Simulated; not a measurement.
# Zone-centre vibrations of NaFeO₂

NaFeO₂, trigonal, space group R3̄m (No. 166), a = 3.036 Å and c = 16.084 Å. Zone-centre modes computed with PBEsol+U by linear response (a plane-wave cutoff of 420 eV and 12 × 12 × 12 k-points), at the computed lattice constants. Each line is drawn with a width of 8 cm⁻¹, chosen for the plot; the lines are those of transverse modes, and the longitudinal ones of polar modes lie higher.

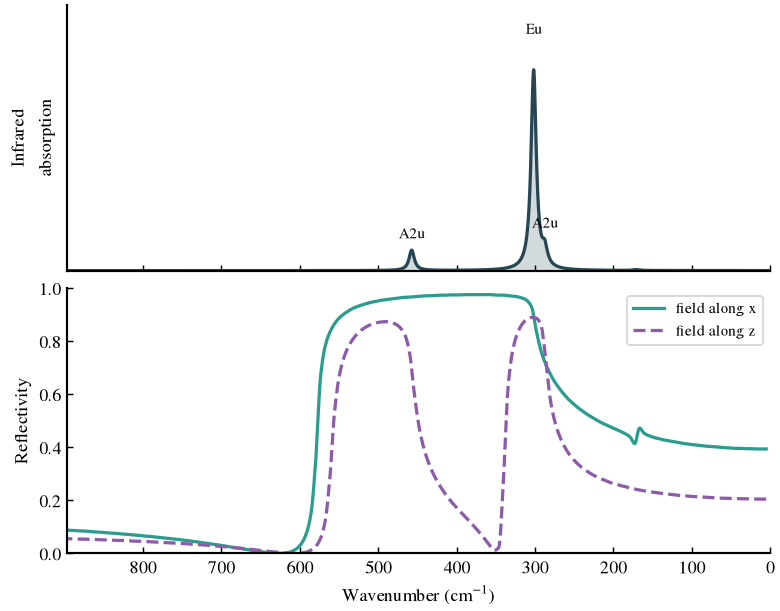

The primitive cell has four atoms, so there are 9 optical modes at the zone centre; they fall on six frequencies. In the infrared spectrum the Eu mode at 301.6 cm⁻¹ stands out. With the field along x more than 80 % of the light is reflected from about 295 to 565 cm⁻¹: the reststrahlen band. The reflectivity treats each mode as an oscillator whose damping is assumed to be 2 % of its frequency.

The run is spin-polarised and ferromagnetic; other magnetic orders weren't compared here.

Cost of the run (DFPT phonons, PBEsol+U, spin-polarised, NaFeO2, 4 atoms, k-mesh 12×12×12, cutoff 420 eV): 4.7 min of wall time on 2 threads of AMD EPYC 9R45 (Zen 5), shared host.
